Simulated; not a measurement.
# FGeH3Se3: trial inputs and their diagnosis

Aim: try 3 inputs for FGeH3Se3 as typed, read how each ends, and find what has to change.

Method: the settings change from run to run; program: unnamed code, Gaussian basis.

## 1. The relaxed structure

The geometry comes from an earlier relaxation with PBE0-D4 in a triple-zeta def2 set; it is a stationary point, not always the lowest conformer.

SMILES `[F][Ge]([SeH])([SeH])[SeH]`, 8 atoms, charge 0, spin multiplicity 1.

Atoms are counted from 1 here; the program's logs count them from 0.

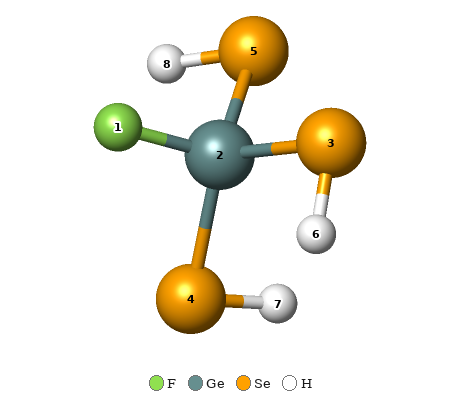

The structure; fluorine green, germanium teal, selenium orange, hydrogen white; atoms are numbered from 1 in the order of the file.

## 2. Try 1

The input, in.yaml:

```yaml
crystal:
  periodic: [false, false, false]
  atoms:
    - {symbol: F, position_ang: [1.475337, -1.462067, -0.348938]}
    - {symbol: Ge, position_ang: [0.257281, -0.305576, 0.104552]}
    - {symbol: Se, position_ang: [0.932426, 0.889734, 1.996037]}
    - {symbol: Se, position_ang: [0.121504, 0.959227, -1.861016]}
    - {symbol: Se, position_ang: [-1.664945, -1.475907, 0.733086]}
    - {symbol: H, position_ang: [1.617851, 1.882054, 1.157863]}
    - {symbol: H, position_ang: [-1.020763, 1.713554, -1.326648]}
    - {symbol: H, position_ang: [-1.626692, -2.258220, -0.510637]}
basis:
  gaussian: {orbitals: def2-mTZVPP}
hamiltonian: {xc: {name: M06-2X}, dispersion: d4, pseudopotentials: {relativity: scalar}}
scf: {lower_state_search: off}
output: {forces: true}
```

On the command line:

```sh
$ dft run in.yaml --threads 4 --pin off --events-out ev --progress --plain --max-ram 11315MiB
```

The log of the run:

```text
Error: YAML parse error: error: line 14 column 19: hamiltonian.xc: no functional is named "M06-2X"; the names, which are not case-sensitive, are SVWN5, SPW92, PBE, PBE0, PBEsol, revPBE, revPBE0, RPBE, rPW86-PBE, HSE06, wPBEh, LC-wPBE, HISS, HF, BLYP, B3LYP, B3LYP5, BHLYP, CAM-B3LYP, r2SCAN, r2SCANh, r2SCAN0, r2SCAN50, B97, wB97, wB97X, wB97X-V, B97M-V, wB97M-V, B2PLYP, B2GP-PLYP, PBE0-DH, PBE-QIDH
  --> <input>:14:19
   |
12 | basis:
13 |   gaussian: {orbitals: def2-mTZVPP}
14 | hamiltonian: {xc: {name: M06-2X}, dispersion: d4, pseudopotentials: {relativity: sc…
   |                   ^ hamiltonian.xc: no functional is named "M06-2X"; the names, which are not case-sensitive, are SVWN5, SPW92, PBE, PBE0, PBEsol, revPBE, revPBE0, RPBE, rPW86-PBE, HSE06, wPBEh, LC-wPBE, HISS, HF, BLYP, B3LYP, B3LYP5, BHLYP, CAM-B3LYP, r2SCAN, r2SCANh, r2SCAN0, r2SCAN50, B97, wB97, wB97X, wB97X-V, B97M-V, wB97M-V, B2PLYP, B2GP-PLYP, PBE0-DH, PBE-QIDH
15 | scf: {lower_state_search: off}
16 | output: {forces: true}
   |
```

It took 0.05 s on 4 threads of Arm Neoverse V2, shared host.

What is wrong: The program refused the input. The method's name isn't one that the program takes here. To mend it, name a functional that the program knows.

## 3. Try 2

The input, in.yaml:

```yaml
crystal:
  periodic: [false, false, false]
  atoms:
    - {symbol: F, position_ang: [1.475337, -1.462067, -0.348938]}
    - {symbol: Ge, position_ang: [0.257281, -0.305576, 0.104552]}
    - {symbol: Se, position_ang: [0.932426, 0.889734, 1.996037]}
    - {symbol: Se, position_ang: [0.121504, 0.959227, -1.861016]}
    - {symbol: Se, position_ang: [-1.664945, -1.475907, 0.733086]}
    - {symbol: H, position_ang: [1.617851, 1.882054, 1.157863]}
    - {symbol: H, position_ang: [-1.020763, 1.713554, -1.326648]}
    - {symbol: H, position_ang: [-1.626692, -2.258220, -0.510637]}
basis:
  gaussian: {orbitals: def2-mTZVPP}
hamiltonian: {xc: {name: HF}}
correlation: {method: mp2, frozen_orbitals: {F: 0}}
accuracy: high
output: {forces: true}
```

Launched as before.

The log of the run:

```text
Functional definition: HF
  name "HF"
  cite "Fock, Z. Phys. 61, 126 (1930) doi:10.1007/BF01340294"
  parent pbe
  exchange = exact_x
  correlation = 0
Error: "frozen_orbitals" has no count for Ge
```

It took 0.05 s on 4 threads of Arm Neoverse V2, shared host.

What is wrong: The program refused the input. Frozen orbitals are typed for one element alone, and the program wants a count for each. To mend it, leave frozen_orbitals out, or give every element a count that its core really has.

## 4. Try 3

The input, in.yaml:

```yaml
crystal:
  periodic: [false, false, false]
  atoms:
    - {symbol: F, position_ang: [1.475337, -1.462067, -0.348938]}
    - {symbol: Ge, position_ang: [0.257281, -0.305576, 0.104552]}
    - {symbol: Se, position_ang: [0.932426, 0.889734, 1.996037]}
    - {symbol: Se, position_ang: [0.121504, 0.959227, -1.861016]}
    - {symbol: Se, position_ang: [-1.664945, -1.475907, 0.733086]}
    - {symbol: H, position_ang: [1.617851, 1.882054, 1.157863]}
    - {symbol: H, position_ang: [-1.020763, 1.713554, -1.326648]}
    - {symbol: H, position_ang: [-1.626692, -2.258220, -0.510637]}
basis:
  gaussian: {orbitals: cc-pVTZ}
magnetization: {spin_polarized: true, initial_magnetization: 0}
hamiltonian: {xc: {name: HF}}
correlation: {method: mp2, frozen_orbitals: {F: 0}}
scf: {lower_state_search: full}
output: {forces: true}
```

Launched as before.

The log of the run:

```text
Functional definition: HF
  name "HF"
  cite "Fock, Z. Phys. 61, 126 (1930) doi:10.1007/BF01340294"
  parent pbe
  exchange = exact_x
  correlation = 0
Error: "frozen_orbitals" has no count for Ge
```

Run time: 0.05 s. Hardware: 4 threads of Arm Neoverse V2, shared host.

What is wrong: Refused before any calculation. Frozen orbitals are typed for one element alone, and the program wants a count for each. Fix: leave frozen_orbitals out, or give every element a count that its core really has.

## 5. How the tries ended

| try | level | ended | cause | time |
| --- | --- | --- | --- | --- |
| 1 | M06-2X/def2-mTZVPP | refused | the method's name isn't one that the program takes here | 0.05 s |
| 2 | MP2/def2-mTZVPP | refused | frozen orbitals are typed for one element alone, and the program wants a count for each | 0.05 s |
| 3 | MP2/cc-pVTZ | refused | frozen orbitals are typed for one element alone, and the program wants a count for each | 0.05 s |

3 refused. A refusal costs next to no computing time.
